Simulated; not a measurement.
# KF: phonon dispersion

Carobbiite (KF) in the cubic space group Fm3̄m, a = 5.162 Å. Frequencies computed with LDA from force constants that density-functional perturbation theory gave on 4 × 4 × 4 wavevectors (a plane-wave cutoff of 420 eV and 8 × 8 × 8 k-points), at the computed lattice constants. The density of states beside it is slightly smoothed.

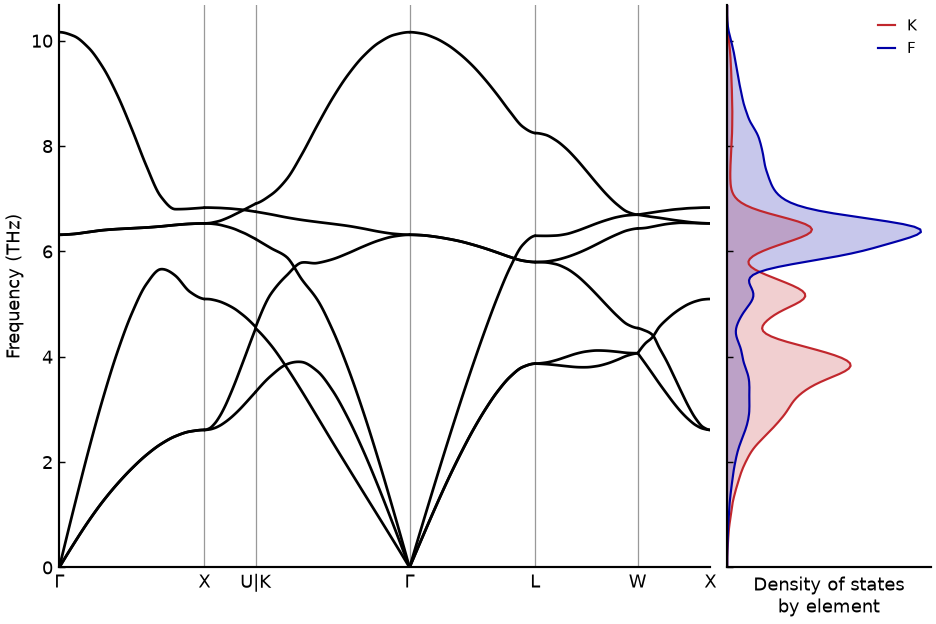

**What is the highest frequency on the path, in THz and in meV?** 10.16 THz, which is 42.0 meV.

**Which of the acoustic branches coincide along a line from Γ?** Along Γ–X, for example, the two lowest branches coincide: they are the transverse acoustic pair, which reaches 2.61 THz at X.

**What do the slopes of the acoustic branches at Γ tell?** The slopes of the acoustic branches next to Γ give speeds of sound towards X of 2.3 km/s for the two transverse waves and 5.8 km/s for the longitudinal one.

**How many atoms does the primitive cell hold, judging by the number of branches?** Two: there are 6 branches, three for each atom.

In the lowest 30 % of the frequency range K has 71 % of the density of states, in the highest quarter F has 82 %. The LO–TO splitting is included. It puts the highest mode at Γ, approached from X, at 10.16 THz; without it all modes there would lie at 6.32 THz or below.

Cost of the run (DFPT phonons, LDA, KF, 2 atoms, k-mesh 8×8×8, cutoff 420 eV, q-mesh 4×4×4): 47 s of wall time on 4 threads of Intel Xeon Platinum 8488C (Sapphire Rapids), shared host.
